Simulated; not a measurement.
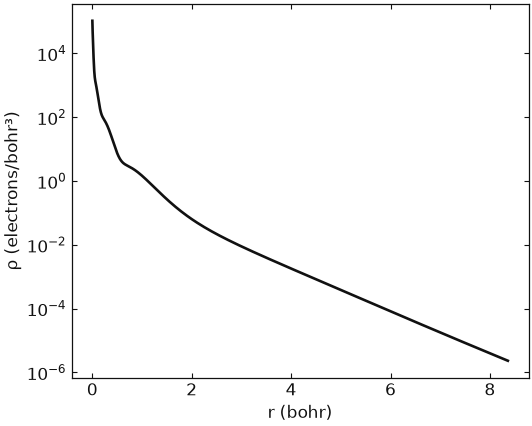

The neutral cadmium atom in the configuration [Kr] 4d10 5s2. Computed with the in-house radial solver: scalar-relativistic Kohn-Sham, BP86, spin-polarised, spherical densities, point nucleus.

The plot shows the electron density ρ(r) on a logarithmic scale.

> Read the plot.

The density falls from 110000 electrons/bohr³ at the inner end (r = 0.0010 bohr) to 0.001 at r = 4.38 bohr, a common measure of the size of an atom or ion. The highest occupied orbital, 5s (⟨r⟩ = 2.88 bohr, −5.85 eV), is also the most diffuse and sets the fall-off far out: over the last part drawn ln ρ falls by 1.5 per bohr, against 2√(−2ε) = 1.3 for the pure exponential. The steps in the slope mark the shells; the radial density has its minima at 0.042, 0.18 and 0.62 bohr.

The run behind this took 0.29 s of wall time on one thread (processor not recorded).
